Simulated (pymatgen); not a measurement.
# X-ray and neutron powder patterns of BaTi₂As₂O

BaTi₂As₂O, tetragonal, space group P4/mmm (No. 123), with a = 4.065 Å and c = 7.367 Å (computed by DFT). Both patterns were computed from this one structure by kinematic theory, for Cu Kα₁ radiation (1.5406 Å) and neutrons of 1.622 Å (nuclear scattering alone). The axis d doesn’t depend on the wavelength, so lines of the same planes stand at the same place.

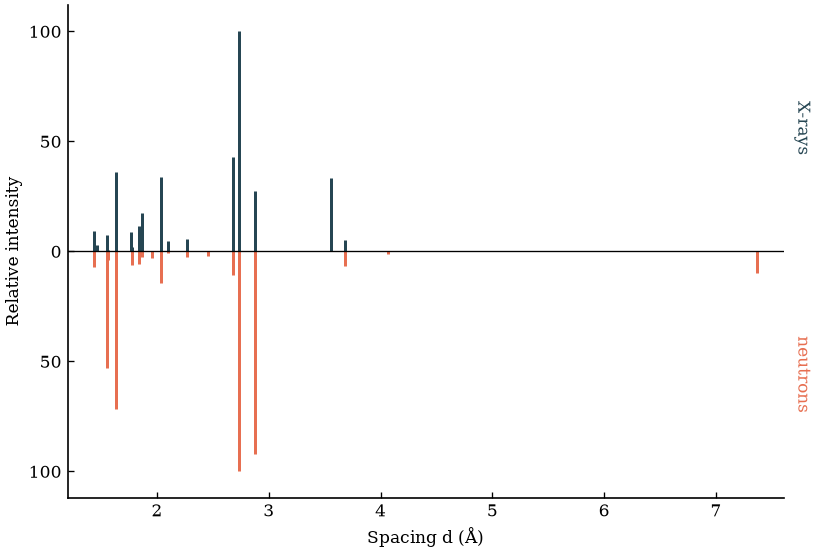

(102), at d = 2.730 Å, is the strongest line with both in the range shown. (110) goes from 28 % with X-rays to 92 % with neutrons. (111) goes from 43 % with X-rays to 11 % with neutrons. X-rays scatter from electrons, so Ba with 56 of them outweighs O with 8, and the atoms' scattering falls off towards small d. Neutrons scatter from nuclei, without such a fall-off, and with scattering lengths that have nothing to do with the number of electrons: 5.1 fm for Ba, 6.6 fm for As, −3.4 fm for Ti and 5.8 fm for O. The negative sign of Ti means a phase opposite to that of the other nuclei. The X-ray pattern was computed with B factors of 0.7 to 1.8 Å², the neutron pattern with B factors of 0.6 to 1.1 Å². Both patterns are scaled to their strongest line in the range shown; lines under about 0.5 % are missing. The run says nothing on whether this crystal structure is the stable one.

What the underlying runs cost (pymatgen, BaTi2As2O), all on 1 thread of Arm Neoverse V2, shared host:

| run | wall time |
| --- | --- |
| X-ray powder pattern | 1.3 s |
| neutron powder pattern | 1.4 s |
